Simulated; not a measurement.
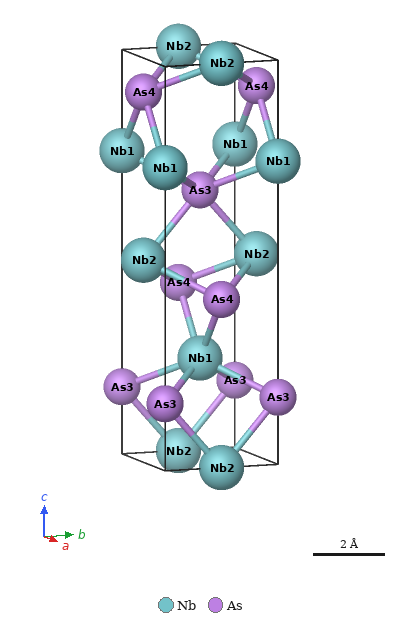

Figure 1. The structure (ball-and-stick view of the cell 2 times as large as that of the calculation, set on its symmetry axes, seen slightly off an axis; atoms are numbered from 1 in the order of the input). Near neighbours in the crystal (not all of them lie inside the picture): Nb has 6 As at 2.60 to 2.63 Å; As has 6 Nb at 2.60 to 2.63 Å.

**Run report: NbAs, field-gradient calculation**

NbAs (I4₁md, 4 atoms in the cell), computed with DFT, PBE, plane-wave PAW, default files, scalar-relativistic, spin-polarised.

The structure derives from an entry of the Crystallography Open Database. Figures and captions count atoms from 1; the log counts them from 0 in places.

**The program's output**
```
basis.fft_grid_basis auto: the FFT boxes are laid along the combinations [[1, 0, 1], [0, 1, 1], [0, 0, 1]] of the cell's own vectors, 3.452, 3.452 and 6.330 Å long. The dense box has 24×24×45 points. Along the cell's own vectors, as sized, it would have 45×45×45, 3.52 times as many. Of the 8 symmetry operations that the crystal satisfies within crystal.symmetry.tolerance (time reversal apart; of a slab, those that keep its plane) the dense box along the cell's own vectors carries 8, and the one as laid loses 6 of those. basis.fft_grid_basis: typed keeps the cell's own vectors: state it where this run's energies or levels are differenced outside the engine with another run's, or held beside a run that keeps those vectors.
Nb: output.efg is read without spin–orbit coupling, which moves field gradients at and beside such atoms by some per cent and up to a factor of two; PAW files take it under magnetization.noncollinear and magnetization.spin_orbit
Engine: dft, x86_64-unknown-linux-gnu
Pseudopotentials: kind: paw
Pseudopotential: Nb, paw, valence charge 13, recommended cutoff 420 eV (normal), Nb.paw
Pseudopotential: As, paw, valence charge 15, recommended cutoff 420 eV (normal), As.paw
Functional definition: PBE
  parameter kappa = 0.804
  parameter beta = 0.06672455060314922
  exchange = pbe_x(kappa = kappa, mu = beta*pi^2/3)
  correlation = pbe_c(beta = beta)
Crystal: 4 atoms, lattice volume = 69.579 Å³
Basis set: ecut = 420 eV, 1371 PW (Γ), FFT grids on a1+a3, a2+a3, a3, exchange–correlation on 48×48×90 points (8 copies of the dense FFT grid, shifted against one another)
Bands: 36, of which v1, the nominal top of the filled ones, is band 28 counted from 1 (27 counted from 0)
Symmetry: 8 space group operations
Space group: I41md (ITA 109), of the structure as read, at distance tolerance 4.1e-5 Å
Magnetic group: BNS 109.239 (UNI 899), of the structure as read, at distance tolerance 4.1e-5 Å
k-points: 126 of 1331 (time reversal used)
Non-local potential: Nb, projectors of the file, l = 0: 3, l = 1: 2, l = 2: 2, l = 3: 1
Non-local potential: As, projectors of the file, l = 0: 2, l = 1: 2, l = 2: 3, l = 3: 1
PAW form: soft (Blöchl's): semilocal exchange-correlation on the pseudo side does not see the compensation charge
PAW one-centre angular grid: Nb, 590 points (default); XC on 64 Gauss nodes
PAW one-centre angular grid: As, 590 points (default); XC on 64 Gauss nodes
Initial density: superposition of atomic densities (chi_scale 0.1, normalization cell)
Starting moments: Σ|m| = 4 μB on 2 of 4 sites
Initial wavefunctions: pseudopotential atomic-orbital guess
Functional: x = pbe(κ = 0.804, μ = 0.2195149727645171), c = pbe(β = 0.06672455060314922)
SCF iter   1: F=—  HF=-18820.957976 eV  |F-HF|=—  |Δ(HF+E_count)|=         —  Δρ=7.13e-2 (↑7.13e-2 ↓3.14e-2)  dr2=5.00e0  dr2_m=1.21e0  M=0.101 μB ∫|m|=0.356 μB  β_m=0.30  ethr=3.10e-3  ⟨swp⟩=6.1  Hψ=36782  notcnv=0
Mixer restart at iter 1: flushing history
preconditioner: auto → Kerker (q_TF=auto, 2.631 Å⁻¹)  [metal: Δε(μ)=0.020 eV  Ē_g=8.043 eV  σ=0.020 eV  W_gap=0.23  n_scr=24 (ndim 8)  ℏωp=19.9 eV  f_vac=0.000  D(μ)=0.53/eV (n_scr^D=2)]
spin=Collinear: Kerker preconditioning applied to the charge; magnetization (m = ρ↑ − ρ↓) channel mixes plain (no charge-response kernel on spin).
SCF iter   2: F=—  HF=-18820.406456 eV  |F-HF|=—  |Δ(HF+E_count)|=   5.52e-1  Δρ=5.12e-2 (↑5.12e-2 ↓2.28e-2)  dr2=2.64e0  dr2_m=6.05e-1  M=0.083 μB ∫|m|=0.274 μB  β_m=0.65  ethr=3.10e-3  ⟨swp⟩=2.0  Hψ=12770  notcnv=0  defer=400
SCF iter   3: F=—  HF=-18819.499523 eV  |F-HF|=—  |Δ(HF+E_count)|=   9.07e-1  Δρ=4.55e-3 (↑4.55e-3 ↓4.27e-3)  dr2=2.30e-2  dr2_m=7.87e-4  M=0.006 μB ∫|m|=0.042 μB  β_m=0.71  ethr=3.10e-3  ⟨swp⟩=2.8  Hψ=16946  notcnv=0  defer=400
SCF iter   4: F=—  HF=-18819.573050 eV  |F-HF|=—  |Δ(HF+E_count)|=   7.35e-2  Δρ=2.31e-3 (↑1.82e-3 ↓2.31e-3)  dr2=1.23e-2  dr2_m=2.20e-4  M=0.003 μB ∫|m|=0.022 μB  β_m=0.73  ethr=4.12e-5  ⟨swp⟩=2.1  Hψ=19263  notcnv=0  defer=426
SCF iter   5: F=—  HF=-18819.582206 eV  |F-HF|=—  |Δ(HF+E_count)|=   9.16e-3  Δρ=8.93e-4 (↑6.86e-4 ↓8.93e-4)  dr2=1.69e-3  dr2_m=1.22e-4  M=0.002 μB ∫|m|=0.011 μB  β_m=0.86  ethr=2.19e-5  ⟨swp⟩=2.0  Hψ=17214  notcnv=0  defer=426
SCF iter   6: F=—  HF=-18819.581714 eV  |F-HF|=—  |Δ(HF+E_count)|=   4.92e-4  Δρ=1.84e-4 (↑1.84e-4 ↓1.62e-4)  dr2=9.51e-5  dr2_m=1.72e-6  M=0.000 μB ∫|m|=0.002 μB  β_m=0.93  ethr=3.02e-6  ⟨swp⟩=2.1  Hψ=13715  notcnv=0  defer=426
SCF iter   7: F=—  HF=-18819.581709 eV  |F-HF|=—  |Δ(HF+E_count)|=   4.43e-6  Δρ=4.92e-5 (↑4.80e-5 ↓4.92e-5)  dr2=6.68e-6  dr2_m=3.70e-8  M=-0.000 μB ∫|m|=0.000 μB  β_m=0.97  ethr=1.70e-7  ⟨swp⟩=2.2  Hψ=11790  notcnv=0  defer=426
SCF iter   8: F=—  HF=-18819.581710 eV  |F-HF|=—  |Δ(HF+E_count)|=   1.21e-6  Δρ=1.08e-5 (↑1.08e-5 ↓9.35e-6)  dr2=3.87e-7  dr2_m=2.24e-9  M=-0.000 μB ∫|m|=0.000 μB  β_m=0.98  ethr=1.19e-8  ⟨swp⟩=2.4  Hψ=13229  notcnv=0  defer=426
SCF iter   9: F=—  HF=-18819.581710 eV  |F-HF|=—  |Δ(HF+E_count)|=   5.57e-8  Δρ=1.94e-6 (↑1.94e-6 ↓1.89e-6)  dr2=1.21e-8  dr2_m=8.20e-11  M=-0.000 μB ∫|m|=0.000 μB  β_m=0.99  ethr=6.91e-10  ⟨swp⟩=3.0  Hψ=15134  notcnv=0  defer=426
SCF iter  10: F=-18819.581710 eV  HF=-18819.581710 eV  |F-HF|=7.28e-11  |Δ(HF+E_count)|=  6.84e-10  Δρ=3.64e-7 (↑3.64e-7 ↓3.56e-7)  dr2=4.03e-10  dr2_m=4.66e-12  M=0.000 μB ∫|m|=0.000 μB  ethr=2.16e-11  ⟨swp⟩=7.9  Hψ=30823  notcnv=0
SCF 1 converged in 10 iterations: F = -18819.581710 eV  dr2 = 4.03e-10
  greatest PAW one-centre occupation: 0.999 electrons in one spin orbital (limit 2), on the As atom at site 3 (counted from 0), in its partial waves of l = 2
```

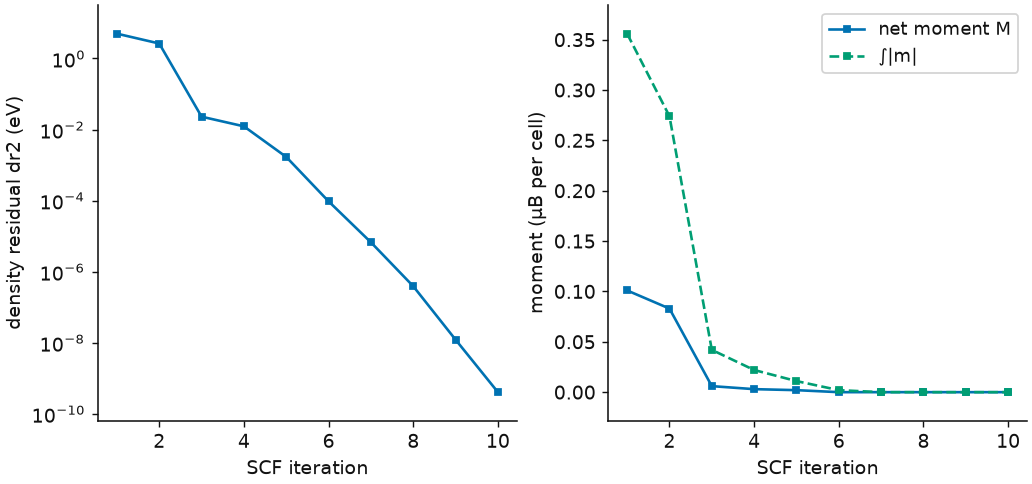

Figure 2. Convergence of the self-consistent field: density residual dr2 and magnetic moment against the SCF iteration. The residual falls at every step. The net moment goes from 0.1 to 0.0 μB per cell, and ∫|m| falls to zero.

```
WARN: the starting moments were not kept: the SCF closed with an absolute magnetisation of 4.3e-6 μB, where they sum to 4 μB in size (2 sites). That is at most 0.1 of that sum. Measured as dr2_m measures the in/out step, that magnetisation stands 1.1e-12 eV from none, at or under the dr2_threshold of 1.0e-7 eV: it is no larger than a step whose dr2_m would equal this threshold. The system may hold no moment; this SCF shows only that its start led to no more than that. To try another start: raise the starting moments (crystal.atoms[].spin, magnetization.per_species, magnetization.initial_magnetization, or on a non-collinear deck that types none of these the spinor_matrix: blocks that start its atoms; where the total moment is fixed, keep their sum and leave initial_magnetization as it is; typed ones take the place of any that the run laid by itself, positive ones on a crystal's lanthanoids without a Hubbard term where scf.initial_density.shell_occupations: [] is typed) or, if the notice of its spin-set hold's release reads "site moments contracting" or "site moments show no strong build", lengthen the hold (scf.mixing.spin_hold: { on: { confirm: 4 } }). Each may lead to a state that holds a moment. A second SCF, from the converged charge density, with the starting moments and any scf.initial_density.shell_occupations laid on it anew, would have followed, and was not run: the deck does not ask for one (magnetization.retry_lost_moments is false, the default). To let it run, set magnetization.retry_lost_moments: true and run the deck again, where that key's refused combinations let it; where memory then withholds it, that run's warning says so.
SCF converged after 10 iterations
Magnetization: 0.0000 μB (28.0000 up, 28.0000 down)
Absolute magnetization: 0.0000 μB (∫|ρ↑−ρ↓|, with the PAW one-centre terms)
Spin contamination: 0.0000 ħ² per cell (⟨S²⟩ above its minimum at these occupations)
Per-site moments (μB) at R_I (Å): [(9.300957805822867e-7, 1.0707385967131597), (9.300957805338899e-7, 1.0707385967131595), (-6.233790639610066e-7, 1.0707385967131595), (-6.23379063988427e-7, 1.0707385967131597)]
Free energy (F): -18819.581710 eV
Harris-Foulkes:  -18819.581710 eV  (|F-HF|=7.28e-11)
Internal energy: -18819.580767 eV  (E = F + TS)
E sigma→0 (E₀):  -18819.581238 eV
Entropy (-TS):   -0.000944 eV (-0.236 meV/atom)
Fermi energy:    16.316466 eV
--- Per-component energies (eV) ---
  E_band       = -484.195371
  E_kinetic    = 999.047586
  E_local      = -4331.962922  (includes V_loc(G=0)·N_el)
  E_nonlocal   = -1101.132554
  E_hartree    = 2145.458388
  E_xc         = -512.206786
  E_vxc        = -588.362053  (∫ρ·V_xc dr)
  E_paw        = -9818.532587  (= ΣΔE_a)
  E_vpaw       = 247.298598  (= ΣTr[D̂ρ^β])
  E_aug_tail   = 0.000027  (compensation charges beyond the density's cutoff)
  E_ewald      = -6200.251917
  E_smearing   = -0.000944  (= −TS)
  E_closure    = 0.000000  (closes the sum)
  Σ components = -18819.581710   (vs F -18819.581710, Δ=0.00e0)
--- Forces (eV/Å), atoms counted from 1 ---
  atom   1  Nb    -0.00000000     0.00000000    -0.30027315
  atom   2  Nb     0.00000000     0.00000000    -0.30027315
  atom   3  As    -0.00000000    -0.00000000     0.30027294
  atom   4  As     0.00000000     0.00000000     0.30027294
  max |Σ_I F_I| component: 4.27e-7 eV/Å
--- Stress (GPa, compression-positive) ---
        3.062613       0.000000      -0.000000
        0.000000       3.062613       0.000000
       -0.000000      -0.000000       3.723187
  P = ⅓ Tr σ = 3.2828 GPa (32.828 kbar)
--- PAW observables at the nuclei: V_zz in 10²¹ V/m², potentials from the cell's mean, atoms counted from 1 ---
  atom   1  Nb V_zz =    +1.963492   η = 0.5262   by run symmetry: allowed   C_q = -15.1927 MHz
            electrostatic potential = -6141.845709 V   contact ρ = 540899.819568 e/Å³   contact ρ_s (e/Å³): all electrons -0.000014, valence -0.000013
  atom   2  Nb V_zz =    +1.963492   η = 0.5262   by run symmetry: allowed   C_q = -15.1927 MHz
            electrostatic potential = -6141.845709 V   contact ρ = 540899.819568 e/Å³   contact ρ_s (e/Å³): all electrons -0.000014, valence -0.000013
  atom   3  As V_zz =    +2.418859   η = 0.6325   by run symmetry: allowed   C_q = +18.1897 MHz
            electrostatic potential = -4522.726897 V   contact ρ = 235487.054855 e/Å³   contact ρ_s (e/Å³): all electrons -0.000008, valence -0.000007
  atom   4  As V_zz =    +2.418859   η = 0.6325   by run symmetry: allowed   C_q = +18.1897 MHz
            electrostatic potential = -4522.726897 V   contact ρ = 235487.054855 e/Å³   contact ρ_s (e/Å³): all electrons -0.000008, valence -0.000007
--- Band table (eV; the first three rows and the last of 252) ---
  k-point 0 ↑: bands = ["-38.8015", "-38.7730", "-19.2045", "-19.2045", "-19.1885", "-19.1843", "-19.1817", "-19.1802", "-19.1759", "-19.1753", "-19.1753", "-19.1731", "-15.0284", "-14.9123", "-14.9123", "-14.7587", "-14.7587", "-14.7135", "3.0772", "5.3572", "10.0986", "13.4899", "14.0523", "14.0523", "14.2768", "14.6351", "14.9213", "14.9213", "17.0300", "17.6055", "18.7167", "19.3141", "19.3141", "20.0144", "20.2705", "20.2705"]
  k-point 1 ↑: bands = ["-38.7990", "-38.7718", "-19.2052", "-19.2039", "-19.1878", "-19.1841", "-19.1831", "-19.1820", "-19.1758", "-19.1752", "-19.1737", "-19.1722", "-15.0195", "-14.9284", "-14.9250", "-14.7759", "-14.7699", "-14.7119", "3.2783", "5.4142", "10.2332", "13.0752", "13.8701", "13.9660", "14.0143", "14.4757", "15.0173", "15.1839", "16.7387", "17.2526", "18.7156", "18.9643", "19.5678", "19.8877", "20.0979", "20.7843"]
  k-point 2 ↑: bands = ["-38.7923", "-38.7686", "-19.2073", "-19.2021", "-19.1874", "-19.1863", "-19.1847", "-19.1831", "-19.1749", "-19.1747", "-19.1710", "-19.1701", "-15.0058", "-14.9701", "-14.9469", "-14.8161", "-14.7990", "-14.7133", "3.8205", "5.5316", "10.6723", "12.2184", "12.8997", "13.3758", "13.6079", "14.6734", "15.4089", "15.5803", "16.5535", "16.6707", "18.3437", "18.9379", "19.9486", "20.0628", "20.0731", "21.5403"]
  k-point 125 ↓: bands = ["-38.7866", "-38.7861", "-19.2064", "-19.2061", "-19.1853", "-19.1852", "-19.1819", "-19.1815", "-19.1751", "-19.1748", "-19.1734", "-19.1732", "-14.9431", "-14.9179", "-14.8723", "-14.8661", "-14.7636", "-14.7485", "4.0789", "4.0975", "12.2143", "12.3449", "13.3012", "13.6092", "13.6521", "14.1526", "15.3440", "15.8864", "17.0608", "17.8204", "18.0194", "18.2735", "19.4079", "19.5247", "20.6570", "21.3752"]
--- Löwdin populations: 4 sites ---
  site symbol       q [e]    m [muB]
     0     Nb     12.8776     0.0000
     1     Nb     12.8776     0.0000
     2     As     15.0205    -0.0000
     3     As     15.0205    -0.0000
  spilling = 0.003638 (of n_electrons = 56.000000)
```

**File populations.tsv**
```
# site	symbol	l	j	q_up	q_dn
# orbitals = lowdin
# n_electrons = 56.000000
# spilling = 0.003638
0	Nb	0_4S	-	0.965329	0.965329
0	Nb	0_5S	-	0.266054	0.266054
0	Nb	1_4P	-	2.992366	2.992366
0	Nb	2_4D	-	2.215054	2.215053
1	Nb	0_4S	-	0.965329	0.965329
1	Nb	0_5S	-	0.266054	0.266054
1	Nb	1_4P	-	2.992366	2.992366
1	Nb	2_4D	-	2.215054	2.215053
2	As	0_4S	-	0.743572	0.743572
2	As	1_4P	-	1.768450	1.768451
2	As	2_3D	-	4.998239	4.998239
3	As	0_4S	-	0.743572	0.743572
3	As	1_4P	-	1.768450	1.768451
3	As	2_3D	-	4.998239	4.998239
```

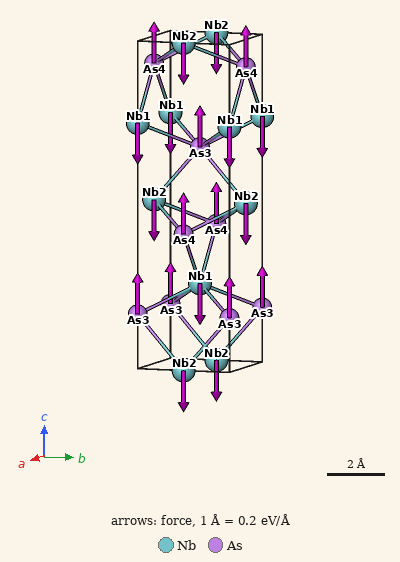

Figure 3. Forces on the atoms as pink arrows (ball-and-stick view of the cell 2 times as large as that of the calculation, set on its symmetry axes, seen slightly off an axis; atoms are numbered from 1 in the order of the input). The largest act on Nb1, Nb2 (0.30 eV/Å); As3, As4 (0.30 eV/Å). The geometry is not a stationary point of this energy.

This output came from the following input.

**Input file**
```yaml
crystal:
  lattice:
    - [-1.72585, 1.72585, 5.84]
    - [1.72585, -1.72585, 5.84]
    - [1.72585, 1.72585, -5.84]
  atoms:
    - { symbol: Nb, position: [0.75, 0.75, 0.0], spin: 2.0 }
    - { symbol: Nb, position: [0.5, 0.0, 0.5], spin: 2.0 }
    - { symbol: As, position: [0.166, 0.166, 0.0] }
    - { symbol: As, position: [0.916, 0.416, 0.5] }
magnetization:
  spin_polarized: true
kpoints:
  mp_grid: { grid: [11, 11, 11] }
scf:
  occupations: { method: fermi_dirac, width: 0.02 }
hamiltonian:
  xc: pbe
  pseudopotentials: { kind: paw }
output:
  forces: true
  stress: true
  populations: true
  efg:
    quadrupole_moments_barn: { Nb: -0.32, As: 0.311 }
    contact_densities: true
```

Run as:
```bash
dft run input.yaml --threads 1 --pin off --max-ram 3072MiB --backend cpu --events-out ev --progress --plain --runs-dir out
```

**Key numbers**

- outcome: converged
- space group (tolerance 0.01 Å): I4₁md (109)
- electrons treated: 56
- free energy: −18819.5817 eV
- Fermi energy: 16.316 eV
- net moment of the cell: 0.00 μB
- integrated absolute moment: 0.00 μB
- pressure: 3.28 GPa
- field gradient V_zz (10²¹ V/m²): Nb 1.96, Nb 1.96, As 2.42, As 2.42
- largest force (length of the vector): 0.300 eV/Å
- hardware: 1 thread of Intel Xeon @ 2.50GHz (Skylake/Cascade Lake), 189 GiB of memory available, shared host
- wall time: 2.8 min
- peak memory: 0.74 GiB

Warnings of the run: the field gradients leave out spin–orbit coupling; some starting moments were not kept.
